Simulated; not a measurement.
**Run report: Bi2Ir2O7, geometry relaxation (part 1 of 4)**

- system: Bi2Ir2O7 (Fd-3m, 22 atoms in the cell)
- method: DFT PBE+U, scalar-relativistic, plane waves, PAW, Ueff = 2 eV on Ir d, spin-polarised

The structure derives from a Materials Project entry.

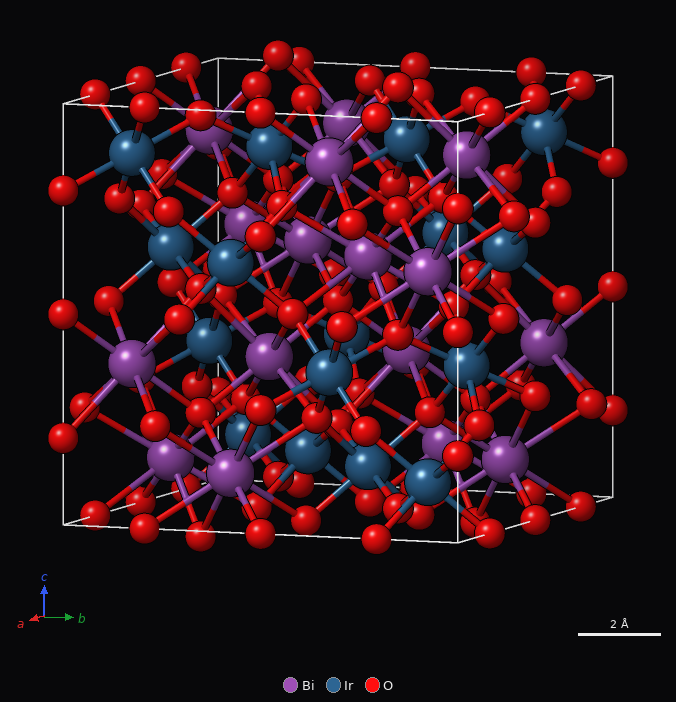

**Figure 1.** The input geometry (ball-and-stick view of the cell 4 times as large as that of the calculation, set on its symmetry axes, seen slightly off an axis; bonded neighbours outside the cell are drawn too).

Key numbers

```csv
quantity,value
outcome,converged
space group (tolerance 0.01 Å),Fd-3m (227)
electrons treated,212
free energy,−105252.8428 eV
Fermi energy,12.570 eV
gap on the k-point mesh,none (metallic)
net moment of the cell,0.00 μB
integrated absolute moment,0.00 μB
pressure,0.01 GPa
final volume,282.92 Å³
largest force (length of the vector) at the end,0.001 eV/Å
final cell,"a = 7.369 Å, b = 7.369 Å, c = 7.369 Å, α = 60.00°, β = 60.00°, γ = 60.00°"
hardware,"8 threads of Arm Neoverse V2, 24 GiB of memory available, shared host"
wall time,26 s (CPU time 3.3 min)
peak memory,1.8 GiB
```

Remarks

The electronic state found may not be the lowest one. Notes on the run: a screening estimate came out negative during mixing; some starting moments were not kept; the SCF threshold is looser than advised for the printed stress. Spin–orbit coupling is left out, which matters for Bi and Ir.

Input file
```yaml
crystal:
  lattice:
    - [0.0, 5.2104636506, 5.2104636506]
    - [5.2104636506, 0.0, 5.2104636506]
    - [5.2104636506, 5.2104636506, 0.0]
  atoms:
    - { symbol: Bi, position: [0.125, 0.625, 0.625] }
    - { symbol: Bi, position: [0.625, 0.125, 0.625] }
    - { symbol: Bi, position: [0.625, 0.625, 0.125] }
    - { symbol: Bi, position: [0.625, 0.625, 0.625] }
    - { symbol: Ir, position: [0.625, 0.125, 0.125], spin: 0.05 }
    - { symbol: Ir, position: [0.125, 0.625, 0.125], spin: 0.05 }
    - { symbol: Ir, position: [0.125, 0.125, 0.625], spin: 0.05 }
    - { symbol: Ir, position: [0.125, 0.125, 0.125], spin: 0.05 }
    - { symbol: O, position: [0.2061272182, 0.2061272182, 0.7938727818] }
    - { symbol: O, position: [0.7938727818, 0.7938727818, 0.2061272182] }
    - { symbol: O, position: [0.2061272182, 0.7938727818, 0.2061272182] }
    - { symbol: O, position: [0.7938727818, 0.2061272182, 0.7938727818] }
    - { symbol: O, position: [0.7938727818, 0.2061272182, 0.2061272182] }
    - { symbol: O, position: [0.2061272182, 0.7938727818, 0.7938727818] }
    - { symbol: O, position: [0.0438727818, 0.0438727818, 0.4561272182] }
    - { symbol: O, position: [0.4561272182, 0.4561272182, 0.0438727818] }
    - { symbol: O, position: [0.0438727818, 0.4561272182, 0.0438727818] }
    - { symbol: O, position: [0.4561272182, 0.0438727818, 0.4561272182] }
    - { symbol: O, position: [0.4561272182, 0.0438727818, 0.0438727818] }
    - { symbol: O, position: [0.0438727818, 0.4561272182, 0.4561272182] }
    - { symbol: O, position: [0.75, 0.75, 0.75] }
    - { symbol: O, position: [0.5, 0.5, 0.5] }
basis:
  ecutwfc: 420
  ecutrho_ratio: 4
kpoints:
  mp_grid: { grid: [4, 4, 4] }
hamiltonian:
  xc: pbe
  hubbard:
    sites:
      - { species: Ir, l: d, u_eff: 2.0, starting_ns: start.occupation_matrices }
    ns_hold: { iters: 6 }
scf:
  occupations: { method: gaussian, width: 0.05 }
  lower_state_search: "off"
output:
  forces: true
  stress: true
  eigenvalues: true
  populations: true
magnetization:
  spin_polarized: true
relax:
  f_tol: 0.01
  max_steps: 40
```

Run as:
```bash
dft run input.yaml --threads 8 --pin off --max-ram 22528MiB --backend cpu --events-out ev --progress --plain --runs-dir out
```

Output
```
Warning: output.stress: scf.convergence.dr2_threshold = 1e-7 eV (the SCF's general default) is looser than the 2.2e-9 eV advised for a printed stress (1e-10 eV for each atom of the cell: 22). What an SCF threshold leaves in a stress goes as its square root, and in the free energy as the threshold itself, and one threshold admits the most on a small cell: of the crystals measured, under no hybrid functional and no lock of the moments, on runs that ended without the residual-converged pass, on stresses that held no estimate of that error, the worst erred by over 100 MPa in a component at 1e-7 eV an atom and by under 5 at 1e-10. Every solve of this run answers to scf.convergence.dr2_threshold, and the tensor of one is reported: a single SCF on the reported geometry and on this run's grids (its basis.xc_grid and basis.ecutrho_ratio typed), with scf.convergence.dr2_threshold at 2.2e-9 eV or tighter, prints it and tightens no other solve. Else set scf.convergence.dr2_threshold to 2.2e-9 eV or tighter. The threshold is an SCF's pass mark: one that does not reach it within its budget of iterations ends unconverged, or closes short of it on a stop that the run arms, and scf.convergence.dr2_threshold's page says what that costs each kind of run
Bi: projections on atomic orbitals take those of the free atom [Xe 4f14] 5d10 6s2 6p3, of charge +0.00 (hamiltonian.pseudopotentials.projection_atoms); the dataset's partial waves leave at most 4.7e-5 of an orbital's norm unspanned inside its sphere
Ir: projections on atomic orbitals take those of the free atom [Kr 4d10 4f14] 5s2 5p6 5d7 6s2, of charge +0.00 (hamiltonian.pseudopotentials.projection_atoms); the dataset's partial waves leave at most 8.4e-5 of an orbital's norm unspanned inside its sphere
O: projections on atomic orbitals take those of the free atom [He] 2s2 2p4, of charge +0.00 (hamiltonian.pseudopotentials.projection_atoms); the dataset's partial waves leave at most 1.9e-8 of an orbital's norm unspanned inside its sphere
hamiltonian.hubbard.sites[].starting_ns: atoms 4, 5, 6, 7 take their starting occupation matrices from start.occupation_matrices, whose run converged (SHA-256 )
Engine: dft, aarch64-unknown-linux-gnu
Pseudopotentials: kind: paw
Pseudopotential: Bi, paw, valence charge 15, recommended cutoff 420 eV (normal), Bi.paw
Pseudopotential: Ir, paw, valence charge 17, recommended cutoff 420 eV (normal), Ir.paw
Pseudopotential: O, paw, valence charge 6, recommended cutoff 420 eV (normal), O.paw
Functional definition: PBE
  parameter kappa = 0.804
  parameter beta = 0.06672455060314922
  exchange = pbe_x(kappa = kappa, mu = beta*pi^2/3)
  correlation = pbe_c(beta = beta)
Crystal: 22 atoms, lattice volume = 282.917 Å³
Basis set: ecut = 420 eV, 5577 PW (Γ), exchange–correlation on 100×100×100 points (8 copies of the dense FFT grid, shifted against one another)
Bands: 129, of which v1, the nominal top of the filled ones, is band 106 counted from 1 (105 counted from 0)
Symmetry: 48 space group operations
Space group: Fd-3m (ITA 227), of the structure as read, at distance tolerance 6.6e-5 Å
Magnetic group: BNS 227.128 (UNI 1630), of the structure as read, at distance tolerance 6.6e-5 Å
k-points: 8 of 64
Non-local potential: Bi, projectors of the file, l = 0: 2, l = 1: 2, l = 2: 2, l = 3: 2
Non-local potential: Ir, projectors of the file, l = 0: 3, l = 1: 2, l = 2: 2, l = 3: 1
Non-local potential: O, projectors of the file, l = 0: 2, l = 1: 2, l = 2: 1
PAW form: soft (Blöchl's): semilocal exchange-correlation on the pseudo side does not see the compensation charge
PAW one-centre angular grid: Bi, 590 points (default); XC on 64 Gauss nodes
PAW one-centre angular grid: Ir, 590 points (default); XC on 64 Gauss nodes
PAW one-centre angular grid: O, 110 points (default); XC on 64 Gauss nodes
Initial density: superposition of atomic densities (chi_scale 0.1, normalization cell, long waves kept (reshape's long-wave potential 0.16 eV rms))
Starting moments: Σ|m| = 0.2 μB on 4 of 22 sites
Initial wavefunctions: pseudopotential atomic-orbital guess
Functional: x = pbe(κ = 0.804, μ = 0.2195149727645171), c = pbe(β = 0.06672455060314922)
```
